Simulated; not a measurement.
## Single-point calculation, with input and output: TiO$_{2}$

TiO$_{2}$ (9 atoms in the cell), computed with DFT PBE, scalar-relativistic, plane waves, PAW, no spin polarisation.

The structure derives from an entry of the Crystallography Open Database. Figures and captions count atoms from 1; the log counts them from 0 in places.

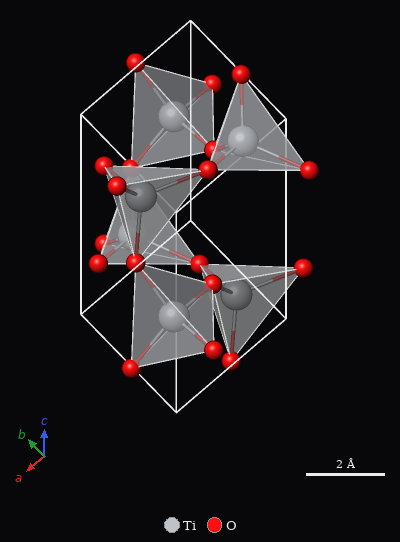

Figure 1. The input geometry (polyhedral view of the cell of the calculation, seen at an oblique angle; polyhedra are completed across the faces of the cell).

**The input**
```yaml
crystal:
  lattice:
    - [5.291, 0.0, 0.0]
    - [-2.6455, 4.5821404114, 0.0]
    - [0.0, 0.0, 6.133]
  atoms:
    - { symbol: Ti, position: [0.453, 0.0, 0.3333333333] }
    - { symbol: Ti, position: [0.0, 0.453, 0.6666666667] }
    - { symbol: Ti, position: [0.547, 0.547, 0.0] }
    - { symbol: O, position: [0.408, 0.303, 0.215] }
    - { symbol: O, position: [0.697, 0.105, 0.5483333333] }
    - { symbol: O, position: [0.895, 0.592, 0.8816666667] }
    - { symbol: O, position: [0.303, 0.408, 0.785] }
    - { symbol: O, position: [0.105, 0.697, 0.4516666667] }
    - { symbol: O, position: [0.592, 0.895, 0.1183333333] }
basis:
  ecutwfc: 420
  fft_grid_basis: typed
kpoints:
  mp_grid: { grid: [6, 6, 4] }
hamiltonian:
  xc: pbe
scf:
  occupations: { method: gaussian, width: 0.05 }
output:
  forces: true
  stress: true
  eigenvalues: true
  bader: true
  write_density: true
  volumetric_format: npy
  elf: true
```

Run on 2 threads of Intel Xeon @ 2.50GHz (Skylake/Cascade Lake), 16 GiB of memory available, shared host.

Launch command:
```bash
dft run input.yaml --threads 2 --pin off --max-ram 4096MiB --backend cpu --events-out ev --progress --plain --runs-dir out
```

**What the program printed**
```
Engine: dft, x86_64-unknown-linux-gnu
Pseudopotentials: kind: paw
Pseudopotential: Ti, paw, valence charge 12, recommended cutoff 420 eV (normal), Ti.paw
Pseudopotential: O, paw, valence charge 6, recommended cutoff 420 eV (normal), O.paw
Functional definition: PBE
  parameter kappa = 0.804
  parameter beta = 0.06672455060314922
  exchange = pbe_x(kappa = kappa, mu = beta*pi^2/3)
  correlation = pbe_c(beta = beta)
Crystal: 9 atoms, lattice volume = 148.689 Å³
Basis set: ecut = 420 eV, 2943 PW (Γ), exchange–correlation on 72×72×90 points (8 copies of the dense FFT grid, shifted against one another)
Bands: 45, of which v1, the nominal top of the filled ones, is band 36 counted from 1 (35 counted from 0)
Symmetry: 6 space group operations
Space group: P3121 (ITA 152), of the structure as read, at distance tolerance 5.3e-5 Å
k-points: 24 of 144 (time reversal used)
Non-local potential: Ti, projectors of the file, l = 0: 3, l = 1: 2, l = 2: 3, l = 3: 1
Non-local potential: O, projectors of the file, l = 0: 2, l = 1: 2, l = 2: 1
PAW form: soft (Blöchl's): semilocal exchange-correlation on the pseudo side does not see the compensation charge
PAW one-centre angular grid: Ti, 590 points (default); XC on 64 Gauss nodes
PAW one-centre angular grid: O, 110 points (default); XC on 64 Gauss nodes
Initial density: superposition of atomic densities (neutral atoms: chi_scale 0, normalization atom), corrected by the library's trained network
Initial wavefunctions: pseudopotential atomic-orbital guess
Functional: x = pbe(κ = 0.804, μ = 0.2195149727645171), c = pbe(β = 0.06672455060314922)
SCF iter   1: F=—  HF=-10915.195815 eV  |F-HF|=—  |Δ(HF+E_count)|=         —  Δρ=3.05e-3  dr2=4.86e-3  ethr=1.77e-3  ⟨swp⟩=5.2  Hψ=4255  notcnv=0
preconditioner: auto → Resta (q_TF=auto, 2.418 Å⁻¹)  ε∞=5.3  [insulator: Δε(μ)=3.829 eV  Ē_g=10.199 eV  σ=0.050 eV  W_gap=1.00  n_scr=28 (ndim 8)  ℏωp=21.1 eV  f_vac=0.244  D(μ)=0.00/eV (n_scr^D=0)  ε∞_Penn≈5.3]
SCF iter   2: F=—  HF=-10915.197210 eV  |F-HF|=—  |Δ(HF+E_count)|=   1.39e-3  Δρ=1.51e-3  dr2=1.46e-3  ethr=6.76e-6  ⟨swp⟩=2.0  Hψ=1642  notcnv=0
SCF iter   3: F=—  HF=-10915.198376 eV  |F-HF|=—  |Δ(HF+E_count)|=   1.17e-3  Δρ=9.31e-4  dr2=1.11e-3  ethr=2.02e-6  ⟨swp⟩=2.0  Hψ=1435  notcnv=0
SCF iter   4: F=—  HF=-10915.198378 eV  |F-HF|=—  |Δ(HF+E_count)|=   1.95e-6  Δρ=1.64e-4  dr2=5.17e-5  ethr=1.53e-6  ⟨swp⟩=2.0  Hψ=1390  notcnv=0
SCF iter   5: F=—  HF=-10915.198424 eV  |F-HF|=—  |Δ(HF+E_count)|=   4.66e-5  Δρ=6.13e-5  dr2=7.48e-6  ethr=7.18e-8  ⟨swp⟩=2.0  Hψ=1426  notcnv=0
SCF iter   6: F=—  HF=-10915.198434 eV  |F-HF|=—  |Δ(HF+E_count)|=   9.45e-6  Δρ=1.47e-5  dr2=3.98e-7  ethr=1.04e-8  ⟨swp⟩=2.0  Hψ=1454  notcnv=0
SCF iter   7: F=-10915.198434 eV  HF=-10915.198434 eV  |F-HF|=3.42e-8  |Δ(HF+E_count)|=   6.14e-7  Δρ=3.91e-6  dr2=3.02e-8  ethr=1.39e-10  ⟨swp⟩=8.3  Hψ=4228  notcnv=0
SCF 1 converged in 7 iterations: F = -10915.198434 eV  dr2 = 3.02e-8
  greatest PAW one-centre occupation: 0.999 electrons in one spin orbital (limit 2), on the Ti atom at site 2 (counted from 0), in its partial waves of l = 0
SCF converged after 7 iterations
Free energy (F): -10915.198434 eV
Harris-Foulkes:  -10915.198434 eV  (|F-HF|=3.42e-8)
Internal energy: -10915.198434 eV  (E = F + TS)
E sigma→0 (E₀):  -10915.198434 eV
Fermi energy:    4.264212 eV
--- Per-component energies (eV) ---
  E_band       = -976.213134
  E_kinetic    = 1874.761749
  E_local      = -7232.769163  (includes V_loc(G=0)·N_el)
  E_nonlocal   = 300.020037
  E_hartree    = 2867.445685
  E_xc         = -736.651385
  E_vxc        = -932.122690  (∫ρ·V_xc dr)
  E_paw        = -4087.664739  (= ΣΔE_a)
  E_vpaw       = -721.014593  (= ΣTr[D̂ρ^β])
  E_aug_tail   = 0.015102  (compensation charges beyond the density's cutoff)
  E_ewald      = -3900.355720
  E_smearing   = -0.000000  (= −TS)
  E_closure    = 0.000000  (closes the sum)
  Σ components = -10915.198434   (vs F -10915.198434, Δ=0.00e0)
--- Forces (eV/Å), atoms counted from 1 ---
  atom   1  Ti    -2.18875414     0.00000000    -0.00000000
  atom   2  Ti     1.09437707    -1.89551669     0.00000000
  atom   3  Ti     1.09437707     1.89551669     0.00000000
  atom   4  O      0.23033212    -1.30519608     1.47410932
  atom   5  O      1.01516690     0.85207151     1.47410932
  atom   6  O     -1.24549902     0.45312457     1.47410932
  atom   7  O     -1.24549902    -0.45312457    -1.47410932
  atom   8  O      0.23033212     1.30519608    -1.47410932
  atom   9  O      1.01516690    -0.85207151    -1.47410932
  max |Σ_I F_I| component: 1.11e-15 eV/Å
--- Stress (GPa, compression-positive) ---
        4.898362       0.000000       0.000000
       -0.000000       4.898362       0.000000
        0.000000       0.000000      10.111175
  P = ⅓ Tr σ = 6.6360 GPa (66.360 kbar)
--- Band table (eV; the first three rows and the last of 24) ---
  k-point 0: bands = ["-52.7149", "-52.6979", "-52.6979", "-29.2614", "-29.2614", "-29.2346", "-29.1848", "-29.1848", "-29.0547", "-29.0399", "-28.9841", "-28.9841", "-13.7369", "-13.0845", "-13.0845", "-12.9981", "-12.9981", "-12.9910", "-0.6023", "-0.6023", "-0.2421", "-0.2421", "-0.1773", "-0.0979", "-0.0716", "-0.0716", "0.0262", "0.8427", "0.8427", "0.9201", "1.5963", "1.5963", "1.6539", "2.0665", "2.0881", "2.0881", "6.1740", "6.6961", "6.6961", "7.1449", "7.1449", "7.2705", "7.8428", "7.9707", "7.9707"]
  k-point 1: bands = ["-52.7134", "-52.7035", "-52.6937", "-29.2873", "-29.2376", "-29.2327", "-29.1947", "-29.1608", "-29.0793", "-29.0267", "-28.9998", "-28.9710", "-13.6734", "-13.2858", "-13.0035", "-12.9965", "-12.9940", "-12.9408", "-0.6116", "-0.5773", "-0.4081", "-0.3207", "-0.2579", "-0.0611", "0.0855", "0.1086", "0.1293", "0.7632", "0.7750", "0.8078", "1.4650", "1.6151", "1.6750", "2.1353", "2.1446", "2.2115", "6.3354", "6.3767", "6.8559", "6.9681", "7.0644", "7.0722", "7.8787", "8.0929", "8.1184"]
  k-point 2: bands = ["-52.7092", "-52.7092", "-52.6922", "-29.2977", "-29.2305", "-29.2305", "-29.1976", "-29.1203", "-29.1203", "-29.0137", "-29.0137", "-28.9659", "-13.5044", "-13.5044", "-13.0003", "-13.0003", "-12.9903", "-12.8951", "-0.6049", "-0.4952", "-0.4952", "-0.4934", "-0.1692", "-0.1692", "0.2293", "0.2774", "0.2774", "0.6195", "0.6195", "0.7284", "1.5301", "1.5301", "1.6570", "2.1950", "2.1950", "2.3134", "6.2199", "6.6770", "6.6770", "6.8855", "6.9055", "6.9055", "8.0442", "8.0442", "8.2222"]
  k-point 23: bands = ["-52.7092", "-52.7007", "-52.7007", "-29.2710", "-29.2710", "-29.2615", "-29.1485", "-29.1485", "-29.0906", "-29.0120", "-28.9946", "-28.9946", "-13.4555", "-13.2533", "-13.2533", "-13.0125", "-12.9462", "-12.9462", "-0.5879", "-0.5879", "-0.2899", "-0.2899", "-0.2690", "-0.2584", "0.1637", "0.1637", "0.3288", "0.3728", "0.7530", "0.7530", "1.4843", "1.4843", "1.5238", "1.9453", "1.9453", "2.0864", "6.8742", "6.8742", "6.9803", "7.2353", "7.3452", "7.3452", "7.7589", "8.2612", "8.2612"]
--- Bader charges: 9 sites ---
  site symbol  charge [e]  shift [e]
     0     Ti      2.1934     0.0105
     1     Ti      2.1934     0.0105
     2     Ti      2.1934     0.0105
     3      O     -1.0967     0.0052
     4      O     -1.0967     0.0052
     5      O     -1.0967     0.0052
     6      O     -1.0967     0.0052
     7      O     -1.0967     0.0052
     8      O     -1.0967     0.0052
  estimated error of the sums over rays = 4.6e-4 e
```

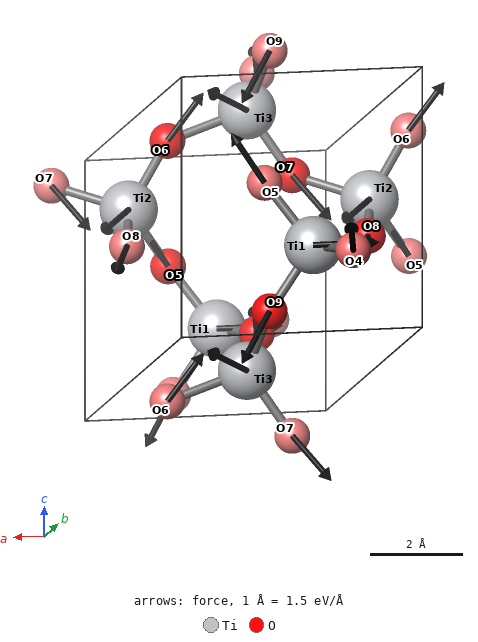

Figure 2. Forces on the atoms as black arrows (ball-and-stick view of the cell of the calculation, seen at an oblique angle; neighbours outside the cell are drawn fainter; atoms are numbered from 1 in the order of the input). The largest act on all 3 Ti atoms (2.19 eV/Å); all 6 O atoms (1.98 eV/Å). The geometry is not a stationary point of this energy.

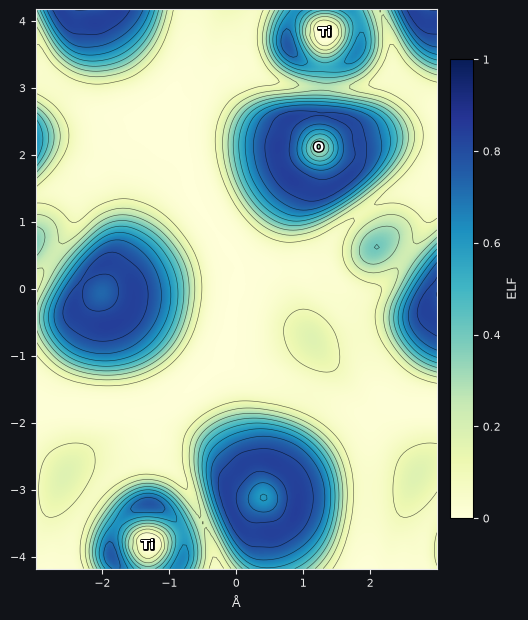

Figure 3. ELF on the (101̄) plane of the conventional cell. The section cuts through Ti and O sites. Ti–O (1.73 Å): the ELF is about 0.30 at the midpoint. The strong features right at Ti lie inside the PAW spheres (semicore, d or f shells) and say nothing about bonding. The fields are those of the smooth PAW valence density.

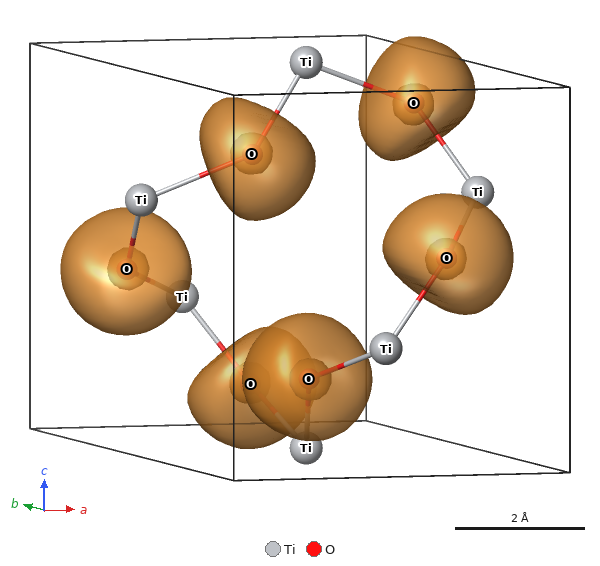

Figure 4. Isosurface of the ELF at 0.65 (orange), seen at an oblique angle. Only the valence region is drawn (cores and ρ < 0.01 e/Å³ removed). Sticks mark near contacts. The outline is the cell set on symmetry axes. Values along the shortest contacts: Ti–O (1.73 Å): the ELF is about 0.30 at the midpoint. Ti–O (1.88 Å): the ELF is about 0.25 at the midpoint.

**Key numbers**

| quantity | value |
| --- | --- |
| outcome | converged |
| space group (tolerance 0.01 Å) | P3₁21 (152) |
| electrons treated | 72 |
| free energy | −10915.1984 eV |
| Fermi energy | 4.264 eV |
| gap on the k-point mesh | 3.82 eV |
| pressure | 6.64 GPa |
| largest force (length of the vector) | 2.189 eV/Å |
| wall time | 90 s (CPU time 3 min) |
| peak memory | 0.5 GiB |
